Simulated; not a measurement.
# Electron bands of TiTe₂

A single layer of TiTe₂ with a hexagonal cell, 3.5 Å from its lowest to its highest nuclei; a = 3.746 Å in the plane. The plot shows bands taken from a PBE calculation by the program (a plane-wave cutoff of 420 eV and 8 × 8 × 1 k-points). Zero is the Fermi level.

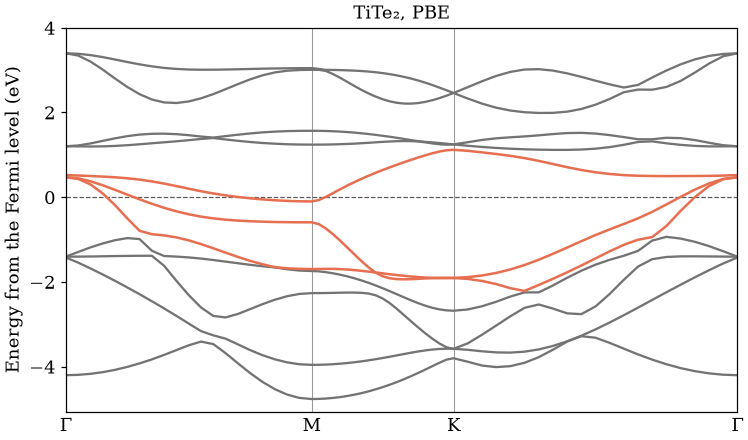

Three bands cross the Fermi level on these lines, so there is no gap. The lowest of them runs from −2.21 eV between K and Γ (about 25 % of the way from K) to 0.47 eV at Γ. Another, higher up, runs from −1.91 eV at K to 0.47 eV at Γ. Spin–orbit coupling is left out.

The run (SCF and bands, PBE, TiTe2, 3 atoms, k-mesh 8×8×1, cutoff 420 eV) took 2.5 s on 4 threads of Intel Xeon Platinum 8375C at 2.90GHz (Ice Lake), shared host.
